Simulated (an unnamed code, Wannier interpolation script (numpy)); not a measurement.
**Strain and the Hall conductivities of LuSb**

How sensitive is the Hall response of LuSb to the lattice?

Method: PBE, plane waves, spinors with spin–orbit coupling; Wannier interpolation on the unnamed code's states.

**1. The structure**

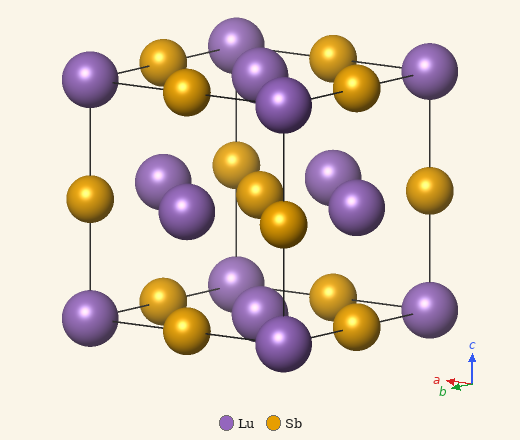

Start, viewed from a free direction; lutetium purple, antimony orange. This picture shows the conventional cell, with its axes. Some periodic images of atoms are drawn too.

Coordinates:

```cif
data_structure
_symmetry_space_group_name_H-M 'P 1'
_symmetry_Int_Tables_number 1
_cell_length_a 4.2983
_cell_length_b 4.2983
_cell_length_c 4.2983
_cell_angle_alpha 60.000
_cell_angle_beta 60.000
_cell_angle_gamma 60.000
_cell_volume 56.15
loop_
_atom_site_label
_atom_site_type_symbol
_atom_site_fract_x
_atom_site_fract_y
_atom_site_fract_z
_atom_site_occupancy
Lu1 Lu 0.00000 0.00000 0.00000 1
Sb2 Sb 0.50000 0.50000 0.50000 1
```

The cell is taken from the Materials Project. The cell comes from a database of computed structures and need not be a phase that has been made.

**2. SCF on spinors, the unnamed code**

Without spin–orbit coupling the spin Hall conductivity of a non-magnetic crystal vanishes, so the run uses two-component states. It also sets the energy scale for the windows of the Wannier step. A path through the zone is solved too, as a test for the model.

Contents of input.yaml:

```yaml
crystal:
  lattice:
    - [0.0, 3.0393308489, 3.0393308489]
    - [3.0393308489, 0.0, 3.0393308489]
    - [3.0393308489, 3.0393308489, 0.0]
  atoms:
    - { symbol: Lu, position: [0.0, 0.0, 0.0] }
    - { symbol: Sb, position: [0.5, 0.5, 0.5] }
kpoints:
  mp_grid: { grid: [6, 6, 6] }
  band_path:
    path:
      - [0.0, 0.0, 0.0]
      - [0.5, 0.0, 0.5]
      - [0.625, 0.25, 0.625]
      - [0.375, 0.375, 0.75]
      - [0.0, 0.0, 0.0]
      - [0.5, 0.5, 0.5]
    npoints: 15
scf:
  occupations: { method: fermi_dirac, width: 0.05 }
  n_extra_bands: 20
  max_iter: 120
hamiltonian:
  xc: pbe
magnetization:
  noncollinear: true
  spin_orbit: true
output:
  write_bands: true
  eigenvalues: true
checkpoint:
  write: ck
```

Launch:

```sh
$ dft run input.yaml --threads 2 --pin off --max-ram 5120MiB --backend cpu --events-out ev --progress --plain --runs-dir out
```

Numbers of over 12 decimals in the logs are rounded to 6 here.

What it wrote:

```text
scf.n_extra_bands = 20 over 40 filled bands (N_el = 40.0): the run solves 60 bands
Engine: dft, aarch64-unknown-linux-gnu
Pseudopotentials: kind: paw_fr
Pseudopotential: Lu, paw_fr, valence charge 25, recommended cutoff 420 eV (normal), Lu.paw#standard-fr
Pseudopotential: Sb, paw_fr, valence charge 15, recommended cutoff 420 eV (normal), Sb.paw#standard-fr
Functional definition: PBE
[...]
k-point 0: bands = [... 36 lower, 13.4939, 13.4939, 13.4939, 13.4939, 13.5273, 13.5273, 13.5273, 13.5273, ... 16 higher]
  k-point 1: bands = [... 36 lower, 11.8187, 11.8187, 12.0716, 12.0716, 13.9557, 13.9557, 14.0494, 14.0494, ... 16 higher]
  k-point 2: bands = [... 36 lower, 10.7695, 10.7695, 11.0191, 11.0191, 14.4817, 14.4817, 14.9396, 14.9396, ... 16 higher]
  k-point 15: bands = [... 36 lower, 9.9008, 9.9008, 10.2315, 10.2315, 13.8231, 13.8231, 14.6659, 14.6659, ... 16 higher]
[key lines of the parts left out:]
SCF converged after 8 iterations
Magnetization: |M| = 0.0000 μB,  M = (+0.0000, +0.0000, +0.0000) μB
Free energy (F): -21238.460382 eV
Fermi energy:    12.277913 eV
```

Elapsed: 20 s, on 2 threads of Arm Neoverse V2, shared host; peak memory 0.59 GiB.

Read from the output:

```yaml
fermi_energy: 12.28 eV
```

The run, held to time reversal, converged; its Fermi energy lies at 12.28 eV on this program's zero.

**3. The Wannier set**

Hall sums need up to millions of k-points, far too many to solve directly. Wannier functions carry the Hamiltonian from a coarse mesh to any point. States in the frozen window are kept exactly on the mesh, and the wide outer window gives the s and p orbitals states to project on.

Trial orbitals: Lu 6s, Lu 6p, Lu 5d, Lu 4f, Sb 5s and Sb 5p (40 spinor functions). The windows are counted from the Fermi energy of the run before: outer to 26.9 eV above it, frozen to 3.0 eV.

input.yaml, the sections that differ from step 2:

```yaml
kpoints:
  mp_grid: { grid: [6, 6, 6] }
checkpoint:
  read: ck
output:
  wannier:
    kmesh: [4, 4, 4]
    projections:
      - { species: Lu, l: s, shell: 6 }
      - { species: Lu, l: p, shell: 6 }
      - { species: Lu, l: d, shell: 5 }
      - { species: Lu, l: f, shell: 4 }
      - { species: Sb, l: s, shell: 5 }
      - { species: Sb, l: p, shell: 5 }
    seedname: w
    disentanglement: { window: [1.84, 39.21], frozen_window: [1.84, 15.28] }
# crystal, scf, hamiltonian, magnetization: as in step 2
```

What it wrote:

```text
Lu: projections on atomic orbitals take those of the free atom [Kr 4d10] 4f14 5s2 5p6 5d1 6s2, of charge +0.00 (hamiltonian.pseudopotentials.projection_atoms); the dataset's partial waves leave at most 6.8e-7 of an orbital's norm unspanned inside its sphere
[...]
k-point 0: bands = [... 36 lower, 13.4939, 13.4939, 13.4939, 13.4939, 13.5273, 13.5273, 13.5273, 13.5273, ... 16 higher]
  k-point 1: bands = [... 36 lower, 11.8187, 11.8187, 12.0716, 12.0716, 13.9557, 13.9557, 14.0494, 14.0494, ... 16 higher]
  k-point 2: bands = [... 36 lower, 10.7695, 10.7695, 11.0191, 11.0191, 14.4817, 14.4817, 14.9396, 14.9396, ... 16 higher]
  k-point 15: bands = [... 36 lower, 9.9008, 9.9008, 10.2315, 10.2315, 13.8231, 13.8231, 14.6659, 14.6659, ... 16 higher]
[key lines of the parts left out:]
SCF converged after 2 iterations
Magnetization: |M| = 0.0000 μB,  M = (+0.0000, +0.0000, +0.0000) μB
Free energy (F): -21238.460382 eV
Fermi energy:    12.277913 eV
```

Elapsed: 38 s, on 2 threads; peak memory 0.93 GiB.

The run warns that some states missed the solver's threshold; the test on the path below shows whether that reached the model.

The run wrote the overlaps, projections and energies for the next step.

**4. Sums over the zone**

The spin Berry curvature peaks sharply where spin–orbit coupling splits states near the Fermi energy, so the sum is repeated on finer meshes, and a temperature smooths the occupation step.

A script picks the subspace from the projections, lowers the spread by a short descent, and takes spin and orbital operators from the orthonormalised projections. Pairs of states closer than 0.02 eV are damped in the spin and orbital sums (the key broadening serves the optics alone). Meshes are rounded to multiples of the Wannier mesh, and the results are averaged over the point group, which imposes its zeros and equalities. The tops of the windows are set anew from the energies on the Wannier mesh. The key l_leaves_out drops the listed p shells from the orbital operator. 

Contents of berry.in:

```
seed = w
model = projections
fermi_energy = 12.27791
temperature = 300
threads = 2
electrons = 22
meshes = 20 20 20  40 40 40  60 60 60
reduce_mesh = true
outer_window = 1.84 38.94
frozen_window = 1.84 15.28
subspace_iterations = 15
spread_steps = 150
start = atomic
l_leaves_out = 2  # p shells of the metals
broadening = 0.1
bands_file = bands.tsv
path = 0 0 0  0.5 0 0.5  0.625 0.25 0.625  0.375 0.375 0.75  0 0 0  0.5 0.5 0.5
check_window = 1.5
```

Launch:

```sh
$ python berry.py berry.in
```

What it wrote:

```text
Wannier interpolation of Berry-phase quantities

 bands 96, functions 40, k-points 64 (4 4 4), neighbours 8
 states in the outer window: 70 to 76; frozen: 22 to 32
 subspace: Omega_I = 33.8312 A^2 after 15 iterations; least singular value of the projections 1.57e-01; spread descent 24 steps; share on the trial orbitals 0.9900
 total spread 59.3712 A^2
   n      centre (A)                     spread (A^2)
   1    0.0000    0.0000    0.0000     2.7249
   2    0.0000    0.0000    0.0000     2.7249
   3    0.0000    0.0000    0.0000     3.0334
   4    0.0000    0.0000    0.0000     3.0334
   5    0.0000    0.0000    0.0000     3.0334
   6    0.0000    0.0000    0.0000     3.0334
[...]
sums are averaged over 96 operations of the point group (48 with time reversal)
 Fermi level of the model for 22 electrons at 300 K: 12.4044 eV (+126 meV from the typed one)

 bands on the path within 1.5 eV of the Fermi level: miss against the run's own, r.m.s. 41.8 meV, largest 164 meV (654 levels)
 model ready after 10 s

 anomalous Hall conductivity at the Fermi level (S/cm)
   mesh            T = 0: yz          zx          xy    |  T: yz          zx          xy       seconds   points summed
   20   20   20          0.0         0.0         0.0  |         0.0         0.0         0.0      13.3      8000
   40   40   40          0.0         0.0         0.0  |         0.0         0.0         0.0       5.2      3008
   60   60   60          0.0         0.0         0.0  |         0.0         0.0         0.0      12.4      7680
 mesh 20 20 20: spin Hall z:xy x:yz y:zx      44.1      44.1      44.1; orbital     -21.9     -21.9     -21.9; Nernst   0.000   0.000   0.000
 mesh 40 40 40: spin Hall z:xy x:yz y:zx      46.0      46.0      46.0; orbital     -19.7     -19.7     -19.7; Nernst   0.000   0.000   0.000
 mesh 60 60 60: spin Hall z:xy x:yz y:zx      44.7      44.7      44.7; orbital     -19.9     -19.9     -19.9; Nernst   0.000   0.000   0.000
 largest part removed by the averaging on the shifted mesh 20 20 20 (noise of model and mesh): ahc 0, shc 4, ohc 3

 at the Fermi level, T = 300 K: states below 22.000, density of states 0.306 /eV a cell
[...]
plasma energies xx yy zz (eV):    2.645    2.645    2.645
[...]
spin Hall conductivity ((hbar/e) S/cm); rows current, columns field
   x         0.0        0.0        0.0
             0.0        0.0       44.7
             0.0      -44.7        0.0
   y         0.0        0.0      -44.7
             0.0        0.0        0.0
            44.7        0.0        0.0
   z         0.0       44.7        0.0
           -44.7        0.0        0.0
             0.0        0.0        0.0
 orbital (atom-centred) Hall conductivity ((hbar/e) S/cm); rows current, columns field
   x         0.0        0.0        0.0
             0.0        0.0      -19.9
             0.0       19.9        0.0
   y         0.0        0.0       19.9
             0.0        0.0        0.0
           -19.9        0.0        0.0
   z         0.0      -19.9        0.0
            19.9        0.0        0.0
             0.0        0.0        0.0
[...]
done after 41 s
```

Elapsed: 41 s, on 2 threads; peak memory 0.43 GiB; 74 s of CPU time.

Counting electrons on the dense mesh moves the Fermi energy by +126 meV from the typed one; the mesh and smearing of the self-consistent run and the miss of the model all enter. All sums of the script use the moved value.

The model follows the run's bands within 1.5 eV of the Fermi energy to 42 meV r.m.s. and 164 meV at worst, inside the 50 and 400 meV that were set as limits.

On the meshes from coarse to fine the spin Hall component z:xy at 300 K reads 44, 46 and 45 (hbar/e) S/cm. The last step changes it by about 3 %, so at the Fermi energy the sum has settled for this model.

T = 300 K, mesh [60, 60, 60]. The spin Hall conductivity, z:xy = x:yz = y:zx by shift of the Fermi energy, zero at the neutral filling:

| shift of the Fermi energy (eV) | spin Hall conductivity, z:xy = x:yz = y:zx ((hbar/e) S/cm) |
| --- | --- |
| -1.4 | 222 |
| -1.2 | 151 |
| -1.0 | 104 |
| -0.8 | 96 |
| -0.6 | 168 |
| -0.4 | 140 |
| -0.2 | 88.4 |
| 0.0 | 44.7 |
| 0.2 | 2.6 |
| 0.4 | -30.3 |
| 0.6 | -56.1 |
| 0.8 | -78 |
| 1.0 | -105 |
| 1.2 | -149 |
| 1.4 | -195 |

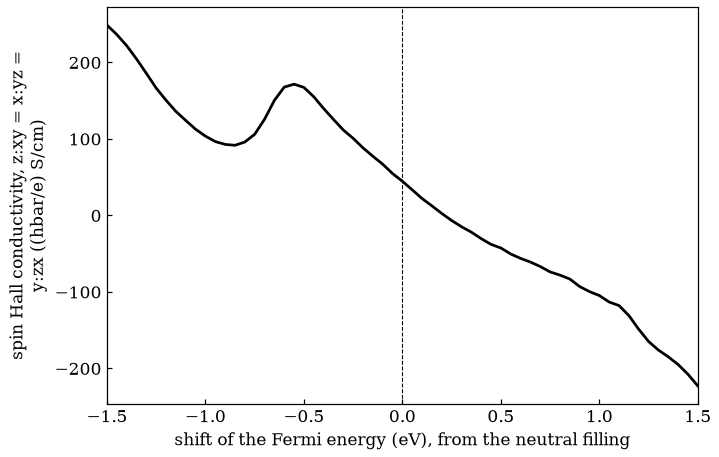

Spin Hall conductivity, z:xy = x:yz = y:zx, plotted against shift of the Fermi energy.

**5. Self-consistent run, the unnamed code**

The cell is changed (volume strain -0.030, counted from the unstrained cell), and the chain is run anew.

The cell differs from the one that the last finished run ended in (a 4.298 → 4.255 Å, b 4.298 → 4.255 Å, c 4.298 → 4.255 Å).

input.yaml, the sections that differ from step 3:

```yaml
crystal:
  lattice:
    - [0.0, 3.00862844, 3.00862844]
    - [3.00862844, 0.0, 3.00862844]
    - [3.00862844, 3.00862844, 0.0]
  atoms:
    - { symbol: Lu, position: [0.0, 0.0, 0.0] }
    - { symbol: Sb, position: [0.5, 0.5, 0.5] }
kpoints:
  mp_grid: { grid: [6, 6, 6] }
  band_path:
    path:
      - [0.0, 0.0, 0.0]
      - [0.5, 0.0, 0.5]
      - [0.625, 0.25, 0.625]
      - [0.375, 0.375, 0.75]
      - [0.0, 0.0, 0.0]
      - [0.5, 0.5, 0.5]
    npoints: 15
output:
  write_bands: true
  eigenvalues: true
checkpoint:
  write: ck
# scf, hamiltonian, magnetization: as in step 3
```

Launch:

```sh
$ dft run input.yaml --threads 2 --pin off --max-ram 5120MiB --backend cpu --events-out ev --progress --plain --runs-dir out
```

What it wrote:

```text
[...]
Crystal: 2 atoms, lattice volume = 54.467 Å³
Basis set: ecut = 420 eV, 1067 PW (Γ)
Bands: 60, of which v1, the nominal top of the filled ones, is band 40 counted from 1 (39 counted from 0)
Symmetry: 48 space group operations + 48 with time reversal
[...]
k-points: 16 of 216
Projection manifold: j_resolved (fully-relativistic pseudo-atomic orbitals)
[...]
k-point 0: bands = [... 36 lower, 13.9806, 13.9806, 13.9806, 13.9806, 14.0333, 14.0333, 14.0333, 14.0333, ... 16 higher]
  k-point 1: bands = [... 36 lower, 12.2826, 12.2826, 12.5331, 12.5331, 14.4375, 14.4375, 14.5216, 14.5216, ... 16 higher]
  k-point 2: bands = [... 36 lower, 11.1927, 11.1927, 11.4436, 11.4436, 14.9988, 14.9988, 15.4433, 15.4433, ... 16 higher]
  k-point 15: bands = [... 36 lower, 10.3260, 10.3260, 10.6568, 10.6568, 14.3026, 14.3026, 15.2365, 15.2365, ... 16 higher]
[key lines of the parts left out:]
SCF converged after 8 iterations
Magnetization: |M| = 0.0000 μB,  M = (+0.0000, +0.0000, +0.0000) μB
Free energy (F): -21238.448469 eV
Fermi energy:    12.718632 eV
```

Wall time 20 s (2 threads); peak memory 0.58 GiB.

Numbers from this step:

```
Fermi energy : 12.72 eV
```

The run, held to time reversal, converged; its Fermi energy lies at 12.72 eV on this program's zero.

**6. The Wannier set**

The Wannier step is made anew for this run.

Trial orbitals: Lu 6s, Lu 6p, Lu 5d, Lu 4f, Sb 5s and Sb 5p (40 spinor functions). The windows are counted from the Fermi energy of the run before: outer to 27.5 eV above it, frozen to 3.0 eV.

input.yaml, the sections that differ from step 5:

```yaml
kpoints:
  mp_grid: { grid: [6, 6, 6] }
checkpoint:
  read: ck
output:
  wannier:
    kmesh: [4, 4, 4]
    projections:
      - { species: Lu, l: s, shell: 6 }
      - { species: Lu, l: p, shell: 6 }
      - { species: Lu, l: d, shell: 5 }
      - { species: Lu, l: f, shell: 4 }
      - { species: Sb, l: s, shell: 5 }
      - { species: Sb, l: p, shell: 5 }
    seedname: w
    disentanglement: { window: [2.16, 40.2], frozen_window: [2.16, 15.72] }
# crystal, scf, hamiltonian, magnetization: as in step 5
```

What it wrote:

```text
[...]
Crystal: 2 atoms, lattice volume = 54.467 Å³
Basis set: ecut = 420 eV, 1067 PW (Γ)
Bands: 60, of which v1, the nominal top of the filled ones, is band 40 counted from 1 (39 counted from 0)
Symmetry: 48 space group operations + 48 with time reversal
[...]
k-points: 16 of 216
Projection manifold: j_resolved (fully-relativistic pseudo-atomic orbitals)
[...]
k-point 0: bands = [... 36 lower, 13.9806, 13.9806, 13.9806, 13.9806, 14.0332, 14.0332, 14.0332, 14.0332, ... 16 higher]
  k-point 1: bands = [... 36 lower, 12.2826, 12.2826, 12.5331, 12.5331, 14.4375, 14.4375, 14.5216, 14.5216, ... 16 higher]
  k-point 2: bands = [... 36 lower, 11.1926, 11.1926, 11.4435, 11.4435, 14.9988, 14.9988, 15.4433, 15.4433, ... 16 higher]
  k-point 15: bands = [... 36 lower, 10.3260, 10.3260, 10.6567, 10.6567, 14.3026, 14.3026, 15.2365, 15.2365, ... 16 higher]
[key lines of the parts left out:]
SCF converged after 2 iterations
Magnetization: |M| = 0.0000 μB,  M = (+0.0000, +0.0000, +0.0000) μB
Free energy (F): -21238.448469 eV
Fermi energy:    12.718620 eV
```

Run time: 38 s. Hardware: 2 threads; peak memory 0.92 GiB; 71 s of CPU time.

The run warns that some states missed the solver's threshold; the test on the path below shows whether that reached the model.

The run wrote the overlaps, projections and energies for the next step.

**7. Berry-phase sums**

The script again builds its own model from the overlaps and sums it.

Changes to berry.in since step 4:

```diff
@@ -2,3 +2,3 @@
 model = projections
-fermi_energy = 12.27791
+fermi_energy = 12.71863
 temperature = 300
@@ -8,4 +8,4 @@
 reduce_mesh = true
-outer_window = 1.84 38.94
-frozen_window = 1.84 15.28
+outer_window = 2.16 39.89
+frozen_window = 2.16 15.72
 subspace_iterations = 15
```

Launch:

```sh
$ python berry.py berry.in
```

What it wrote:

```text
Wannier interpolation of Berry-phase quantities

 bands 96, functions 40, k-points 64 (4 4 4), neighbours 8
 states in the outer window: 70 to 76; frozen: 22 to 32
 subspace: Omega_I = 33.3667 A^2 after 15 iterations; least singular value of the projections 1.50e-01; spread descent 24 steps; share on the trial orbitals 0.9899
 total spread 58.3953 A^2
   n      centre (A)                     spread (A^2)
   1    0.0000    0.0000    0.0000     2.6636
   2    0.0000    0.0000    0.0000     2.6636
   3    0.0000    0.0000    0.0000     2.9835
   4    0.0000    0.0000    0.0000     2.9835
   5    0.0000    0.0000    0.0000     2.9835
   6    0.0000    0.0000    0.0000     2.9835
[...]
sums are averaged over 96 operations of the point group (48 with time reversal)
 Fermi level of the model for 22 electrons at 300 K: 12.8531 eV (+134 meV from the typed one)

 bands on the path within 1.5 eV of the Fermi level: miss against the run's own, r.m.s. 41.7 meV, largest 181 meV (642 levels)
 model ready after 10 s

 anomalous Hall conductivity at the Fermi level (S/cm)
   mesh            T = 0: yz          zx          xy    |  T: yz          zx          xy       seconds   points summed
   20   20   20          0.0         0.0         0.0  |         0.0         0.0         0.0      13.0      8000
   40   40   40          0.0         0.0         0.0  |         0.0         0.0         0.0       5.2      3008
   60   60   60          0.0         0.0         0.0  |         0.0         0.0         0.0      12.5      7680
 mesh 20 20 20: spin Hall z:xy x:yz y:zx      29.8      29.8      29.8; orbital     -13.5     -13.5     -13.5; Nernst   0.000   0.000   0.000
 mesh 40 40 40: spin Hall z:xy x:yz y:zx      31.5      31.5      31.5; orbital     -11.0     -11.0     -11.0; Nernst   0.000   0.000   0.000
 mesh 60 60 60: spin Hall z:xy x:yz y:zx      28.8      28.8      28.8; orbital      -9.7      -9.7      -9.7; Nernst   0.000   0.000   0.000
 largest part removed by the averaging on the shifted mesh 20 20 20 (noise of model and mesh): ahc 0, shc 3, ohc 4

 at the Fermi level, T = 300 K: states below 22.000, density of states 0.309 /eV a cell
[...]
plasma energies xx yy zz (eV):    2.785    2.785    2.785
[...]
spin Hall conductivity ((hbar/e) S/cm); rows current, columns field
   x         0.0        0.0        0.0
             0.0        0.0       28.8
             0.0      -28.8        0.0
   y         0.0        0.0      -28.8
             0.0        0.0        0.0
            28.8        0.0        0.0
   z         0.0       28.8        0.0
           -28.8        0.0        0.0
             0.0        0.0        0.0
 orbital (atom-centred) Hall conductivity ((hbar/e) S/cm); rows current, columns field
   x         0.0        0.0        0.0
             0.0        0.0       -9.7
             0.0        9.7        0.0
   y         0.0        0.0        9.7
             0.0        0.0        0.0
            -9.7        0.0        0.0
   z         0.0       -9.7        0.0
             9.7        0.0        0.0
             0.0        0.0        0.0
[...]
done after 41 s
```

Run time: 41 s. Hardware: 2 threads; peak memory 0.43 GiB.

Counting electrons on the dense mesh moves the Fermi energy by +134 meV from the typed one; the mesh and smearing of the self-consistent run and the miss of the model all enter. All sums of the script use the moved value.

The model follows the run's bands within 1.5 eV of the Fermi energy to 42 meV r.m.s. and 181 meV at worst, inside the 50 and 400 meV that were set as limits.

On the meshes from coarse to fine the spin Hall component z:xy at 300 K reads 30, 32 and 29 (hbar/e) S/cm. The value is small, and the last step changes it by about 3.

(Part 1 of 2 ends here.)

[Logs and program files are shortened in this print: banners, set-up blocks, solver, clock and traceback lines can be left out without a mark of their own.]

[Logs are printed without paths, hosts, clocks, repeated set-up lines and the standing remarks that a program may print on its own settings, such as how far it seeks lower states.]

[Hosts, paths, dates, database ids (printed as entryN), source tags and the programs' standing remarks are cut or masked in the printed files.]

[Where a cell is said to come from a database of computed structures, the database is the Materials Project.]

[Lattice constants of own cells that a recipe calls measured were typed without a cited source.]
